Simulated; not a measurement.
# The crystal structure of TlAgI₂

TlAgI₂ in the tetragonal space group I4/mcm; a = 8.285 Å and c = 7.672 Å. Cell and atoms were relaxed with r²SCAN with rVV10 dispersion.

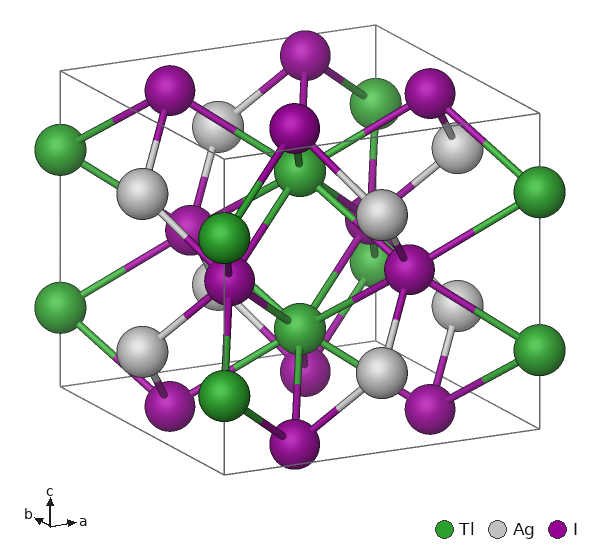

The picture shows more atoms than one cell owns: a corner is shared by eight cells, an edge by four and a face by two. That gives:

| element | place | drawn | share of each | atoms |
| --- | --- | --- | --- | --- |
| Tl | on an edge | 8 | 1/4 | 2 |
| Tl | inside | 2 | 1 | 2 |
| Ag | on a face | 8 | 1/2 | 4 |
| I | on a face | 8 | 1/2 | 4 |
| I | inside | 4 | 1 | 4 |

So the cell holds 4 Tl, 4 Ag and 8 I, which is four formula units of TlAgI₂.

Its volume is 526.64 Å³ and the atoms in it weigh 2264.23 u, so the density is 2264.23 × 1.6605 / 526.64 = 7.14 g/cm³.

Cost of the run (cell relaxation, r2SCAN+rVV10, TlAgI2, 8 atoms, k-mesh 5×5×5, cutoff 500 eV): 32 s of wall time on 8 threads of AMD EPYC 7B13 (Zen 3), shared host.
